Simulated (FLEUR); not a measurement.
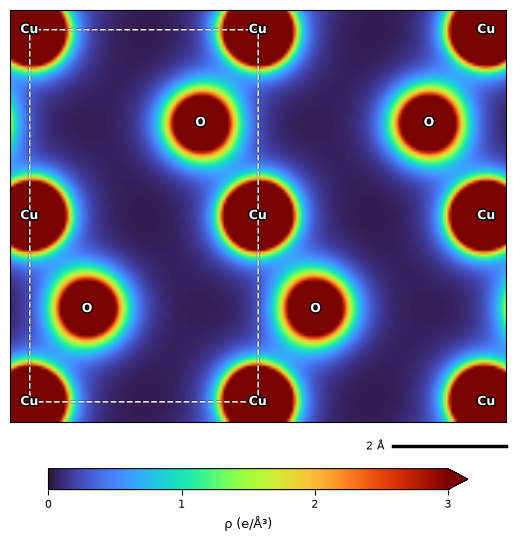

*CuO. Total electron density on the (101̄) plane of the conventional cell.*

Space group C2/c; a structure from a database of computed crystals, not necessarily the ambient phase.

Computed with Kohn-Sham DFT of a periodic cell, PBEsol, all-electron in FLEUR.

**Describe what can be read from this map.**

- Atoms in the plane: Cu and O.
- Cu–O (1.94 Å): ρ is about 0.66 e/Å³ halfway.
- Between the atoms the lowest density in this plane is 0.04 e/Å³.
